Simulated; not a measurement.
# Magnetic transition of CuF₂ from computed couplings

CuF₂ in the monoclinic space group P2₁/c, a = 3.320 Å, b = 4.540 Å, c = 5.343 Å and β = 121.4°. Exchange couplings were calculated with the PBE+U functional (a plane-wave cutoff of 420 eV and 4 × 6 × 6 k-points for the magnetic cell of 12 atoms), with U = 6 eV on Cu d, in the antiferromagnetic state. A classical Heisenberg model with these couplings (pairs out to 7.0 Å, 576 spins in a periodic cell) was then sampled by Monte Carlo. The order parameter is 1 when all spins follow the pattern of the state that the couplings come from.

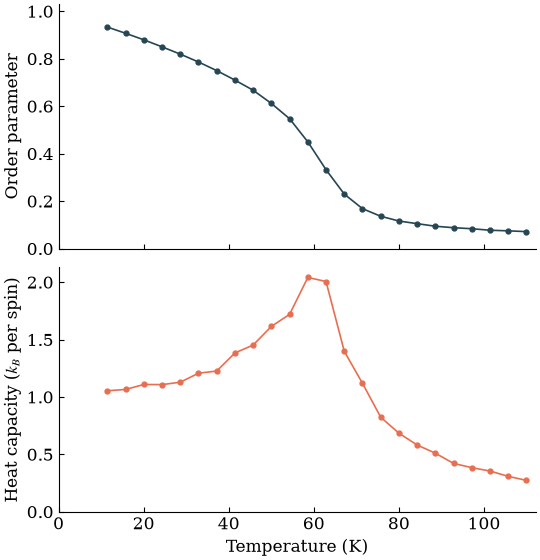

The heat capacity is highest at 59 K, and the order parameter falls through one half at 56 K. Mean-field theory with the same couplings gives 96 K, 63 % more: it leaves out fluctuations, and the small cell moves the peak down by a few per cent too. The measured Néel temperature is about 72 K (arXiv:1106.1349); whether that order has the same pattern isn't checked here.

Run time: 12 min on 4 threads of Intel Xeon Platinum 8488C (Sapphire Rapids), shared host (SCF, exchange couplings and bands, from a saved state, PBE+U, spin-polarised, CuF2, 12 atoms, k-mesh 4×6×6, cutoff 420 eV). The earlier runs whose files it reads are not counted.
